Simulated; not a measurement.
# ZrS: what the fields show

```
CELL_PARAMETERS angstrom
2.61246 -2.61246 0.00000
2.61246 0.00000 -2.61246
5.22493 5.22493 5.22493
ATOMIC_POSITIONS crystal
Zr 0.33333 0.33333 0.66667
Zr 0.66667 0.66667 0.33333
Zr 0.00000 0.00000 0.00000
S 0.66667 0.66667 0.83333
S 0.00000 0.00000 0.50000
S 0.33333 0.33333 0.16667
```

Space group Fm-3m.

Method: DFT r2SCAN, scalar-relativistic, plane waves, PAW.

In a PAW calculation such maps are meaningful between the atoms, not at the nuclei.

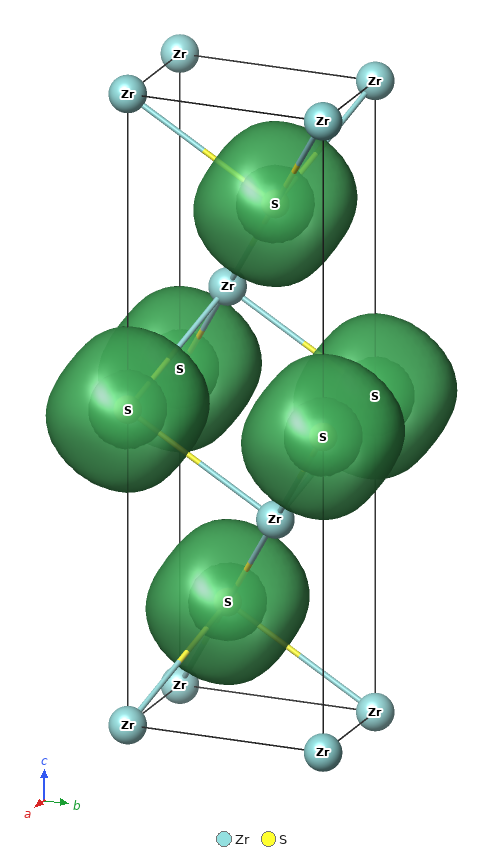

Figure 1. Isosurface of the electron localisation function at 0.7 (green), seen slightly off an axis. Core shells and regions of very low density are left out. Sticks mark near contacts.

Identify the bonds, lone pairs and shells in this picture.

Answer. At this value the surface marks out three regions wrapped around S (the valence shell of each), counted in one cell of 6 atoms. Regions shared between cells count once. Profiles from the grid: Zr–S (2.61 Å): the ELF peaks at about 0.85 in the valence shell of S, 0.8 Å from its nucleus, and is about 0.25 at the midpoint; no shared electron pair shows on this line.

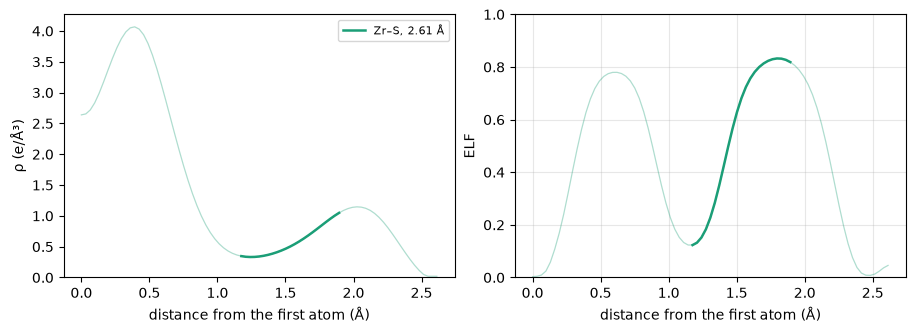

Figure 2. Valence pseudo-density and electron localisation function along straight lines between neighbouring atoms. Thin, pale parts lie inside the atomic spheres.

What can be read from the curves?

Answer. Zr–S (2.61 Å): ρ at the midpoint is about 0.34 e/Å³; the ELF peaks at about 0.85 in the valence shell of S, 0.8 Å from its nucleus, and is about 0.25 at the midpoint (no shared electron pair shows on this line).

Metal or insulator at this level of theory?

Answer. It is gapless in this calculation (a metal or semimetal).

Time and hardware: the r2SCAN single point behind this (6 atoms in its input) took 51 s of wall time on 2 threads of AMD EPYC 7R43 (Zen 3), with a peak memory of 1.1 GiB. The command was `dft run input.yaml --threads 2 --pin off --max-ram 5120MiB --backend cpu --events-out ev --progress --plain --runs-dir out`. The host was shared, and the program was a development build.
